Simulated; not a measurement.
# One crystal, many levels of theory: GaS (layers cut from the bulk crystal), part 2 of 2

Aim: the gap of GaS (layers cut from the bulk crystal) at several levels of theory on one structure, with the time that each takes.

Density functionals, hybrids and G0W0, plane waves, PAW. Known limits of the many-body steps: finite bands, screening cutoff and k mesh; no spin-orbit coupling in G0W0; d shells not analysed; screening cutoff under 40 eV in some runs.

So far. Step 3 (PBEsol+SOC on the 6×6×1 mesh): Over mesh and listed points the gap is 1.731 eV, from k = (0.033, 0.033, 0.000) to k = (0.500, 0.000, 0.000). The least direct gap found is 1.952 eV, at k = Γ. On the 6×6×1 mesh alone the same run gives 1.739 eV, so that mesh misses an edge of PBEsol+SOC: 1.739 − 1.731 = +0.008 eV.

## (5) G0W0@PBEsol, 6×6×1 mesh, 545 empty bands, screening to 50 eV, PAW set soft_1 files

G0W0 replaces the xc potential by a self-energy built once from the orbitals of the start. Levels are corrected in the window of bands that the input names, at points of the mesh.

This step: G0W0 on PBEsol, plane waves, PAW; PAW set soft_1.

input.yaml

```yaml
crystal:
  lattice:
    - [3.546682713, 0.0, 0.0]
    - [-1.7733413565, 3.0715173286, 0.0]
    - [0.0, 0.0, 62.4]
  atoms:
    - { symbol: S, position: [0.7619484633, 0.2380515367, 0.3430951414] }
    - { symbol: Ga, position: [0.0952817967, 0.9047182033, 0.3605899108] }
    - { symbol: Ga, position: [0.0952817967, 0.9047182033, 0.3993450493] }
    - { symbol: S, position: [0.42861513, 0.57138487, 0.4167688374] }
    - { symbol: S, position: [0.0952817967, 0.9047182033, 0.4632250807] }
    - { symbol: Ga, position: [0.42861513, 0.57138487, 0.4806389071] }
    - { symbol: Ga, position: [0.42861513, 0.57138487, 0.5193610929] }
    - { symbol: S, position: [0.7619484633, 0.2380515367, 0.5367749193] }
    - { symbol: S, position: [0.42861513, 0.57138487, 0.5832311626] }
    - { symbol: Ga, position: [0.7619484633, 0.2380515367, 0.6006549507] }
    - { symbol: Ga, position: [0.7619484633, 0.2380515367, 0.6394100892] }
    - { symbol: S, position: [0.0952817967, 0.9047182033, 0.6569048586] }
  periodic: [true, true, false]
kpoints:
  mp_grid: { grid: [6, 6, 1] }
hamiltonian:
  xc: pbesol
  pseudopotentials: { kind: paw, paw: { folder: soft_1 }, xc_functional: pbe }
scf:
  occupations: { method: fixed }
  convergence: { dr2_threshold: 1.0e-10 }
gw:
  n_empty_bands: 545
  ecut_chi: 50.0
  qp_bands: [v4, c4]
  qp_kpoints: band_edges
  screening: { model: contour_deformation }
```

Command:

```
> dft run input.yaml --threads 4 --pin off --max-ram 17510MiB --backend cpu --events-out ev --progress --plain --runs-dir out
```

Numbers of over 12 decimals in the logs are rounded to 6 here.

Log:

```text
[...]
Crystal: 12 atoms, lattice volume = 679.767 Å³
Basis set: ecut = 420 eV, 13163 PW (Γ)
Bands: 69, of which v1, the nominal top of the filled ones, is band 57 counted from 1 (56 counted from 0)
Symmetry: 12 space group operations
[...]
k-points: 7 of 36
[...]
0    61     -2.6048    -8.8042    -3.9000   -13.6697  0.7922    -1.6258    -1.6393  root
[...]
6    58     -3.2446    -7.1077    -3.4929   -11.1537  0.7924    -2.6876    -2.6916  root
     6    59     -3.2446    -7.1077    -3.4929   -11.1537  0.7924    -2.6876    -2.6916  root
     6    60     -2.9514    -7.6192    -3.5232   -11.7827  0.7861    -2.3050    -2.3111  root
     6    61     -2.8664    -7.5087    -3.5126   -11.6419  0.7840    -2.2399    -2.2459  root
[key lines of the parts left out:]
SCF converged after 15 iterations
Free energy (F): -27776.318474 eV
Fermi energy:    -5.667398 eV
```

Run time: 14 min. Hardware: 4 threads of Arm Neoverse V2, shared host; peak memory 5.8 GiB.

This step gave:

```
bands summed                                    : 602
plane waves in the screening matrix             : 515
G0W0 gap over the corrected points              : 2.534 eV
k of the valence top                            : 0, 0, 0
k of the conduction bottom                      : 0, -0.5, 0
starting gap on the mesh                        : 1.740 eV
Z at the valence top                            : 0.7721
Z at the conduction bottom                      : 0.7941
least direct G0W0 gap over the corrected points : 3.155 eV
```

Over all 7 irreducible mesh points the G0W0 gap is 2.534 eV, from k = Γ to k = (0.000, -0.500, 0.000). The PBEsol gap of this run on the mesh is 1.740 eV. The two states that bound the G0W0 gap lie that far apart at the start, so the correction of the gap is 2.534 − 1.740 = +0.794 eV.

## (6) All levels together

Each gap is the least one over the points named; times are wall times on shared hosts, not benchmarks. A G0W0 time includes the run's own self-consistent start. Runs with listed points see these and the mesh alone, so an edge that moves elsewhere is missed. Rows marked * are further runs, not shown as steps, whose inputs differ from the G0W0 step on the same start in the columns given; solver thresholds can differ too. Symmetry makes (0.500, 0.000, 0.000) and (0.000, -0.500, 0.000) one point.

```tsv
level	mesh	files, cutoff	bands summed, screening	points	gap (eV)	valence top	conduction bottom	least direct gap (eV)	time
PBEsol	6×6×1	soft_1 PAW, 420 eV	-	mesh and path	1.733	(0.033, 0.033, 0.000)	(0.500, 0.000, 0.000)	1.953	19 s
PBEsol+SOC	6×6×1	soft_1 PAW, 420 eV	-	mesh and listed points	1.731	(0.033, 0.033, 0.000)	(0.500, 0.000, 0.000)	1.952	1.8 min
HSE06	6×6×1	soft_1 PAW, 420 eV	-	mesh and listed points	2.534	Γ	(0.500, 0.000, 0.000)	3.046	7.6 min
G0W0@PBEsol*	6×6×1	soft_1 PAW, 420 eV	285, 28 eV	all 7 irreducible mesh points	2.435	Γ	(0.000, -0.500, 0.000)	3.119	4.6 min
G0W0@PBEsol	6×6×1	soft_1 PAW, 420 eV	602, 50 eV	all 7 irreducible mesh points	2.534	Γ	(0.000, -0.500, 0.000)	3.155	14 min
```

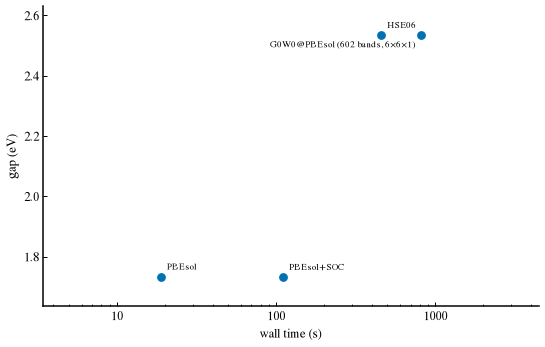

Gap against wall time for the runs shown as steps.

## (7) Results

| Property | Result |
| --- | --- |
| PBEsol, over mesh and path | 1.733 eV |
| PBEsol+SOC, over mesh and listed points | 1.731 eV |
| HSE06, over mesh and listed points | 2.534 eV |
| G0W0@PBEsol (602 bands, 6×6×1), over all 7 irreducible mesh points | 2.534 eV |
| known limits | finite bands, screening cutoff and k mesh; no spin-orbit coupling in G0W0; d shells not analysed; screening cutoff under 40 eV in some runs |

In words: The rows run from 1.731 eV (PBEsol+SOC) to 2.534 eV (G0W0@PBEsol (602 bands, 6×6×1)). They differ in bands and screening cutoff of G0W0 and the points over which the gap was sought as well as in level, so only pairs that share these are like for like. PBEsol+SOC against PBEsol: 1.731 − 1.733 = −0.002 eV, with the same mesh, set of files (read in its fully relativistic form for the spin-orbit run) and cutoff, and both edges at the same k points. The spin-orbit run sees mesh and listed points alone, so its gap is an upper bound: the coupling can move an edge off these points, and the change over the zone, its sign included where it is small, is not known. G0W0@PBEsol (602 bands, 6×6×1) moves the gap of its own start on the mesh by 2.534 − 1.740 = +0.794 eV, between the same two levels. Over mesh and path, PBEsol puts the valence top at k = (0.033, 0.033, 0.000), where no G0W0 correction was computed. The G0W0 gap over the whole zone is therefore not known from this run; at its settings it can only be equal to or under the 2.534 eV found, and no correction is carried over from another point. For the start itself the gap is 1.733 eV over mesh and path and 1.740 eV on the mesh of the G0W0 run. What spin-orbit coupling does to the G0W0 levels was not computed, so no sum with the G0W0 gap is formed. For G0W0@PBEsol: from 285 bands and 28 eV to 602 bands and 50 eV the gap moves by 2.534 − 2.435 = +0.099 eV; bands and screening cutoff rise together, so their parts are not told apart. Two runs can't test a law of convergence, so the limit is not known. The G0W0 runs are scalar-relativistic. One-shot GW is known to converge slowly in bands for compounds with shallow d shells. The cell holds Ga; the filling of the d shell and its place against the gap were not analysed here. No pair of G0W0 runs that differ in the mesh alone is shown (6×6×1 is a supercell whose nearest images lie 21 Å apart), so the error from the mesh is not known here. G0W0 is shown with one set of atomic data (soft_1 PAW), so the error from the files is not known here. A screening cutoff under 40 eV is crude: G0W0@PBEsol with 285 bands at 28 eV.

[Paths, hosts, dates, memory and timing lines, banners, echoed tables and standing remarks are left out of the program output.]

[Logs are printed without paths, hosts, clocks, repeated set-up lines and the standing remarks that a program may print on its own settings, such as how far it seeks lower states.]

[Runs of the session that timed out or met a known fault of the program may be left out.]

[Cells called generated may have been cut or substituted from an entry of the Crystallography Open Database or the Materials Project.]

[Hosts, paths, dates, database ids (printed as entryN), source tags and the programs' standing remarks are cut or masked in the printed files.]
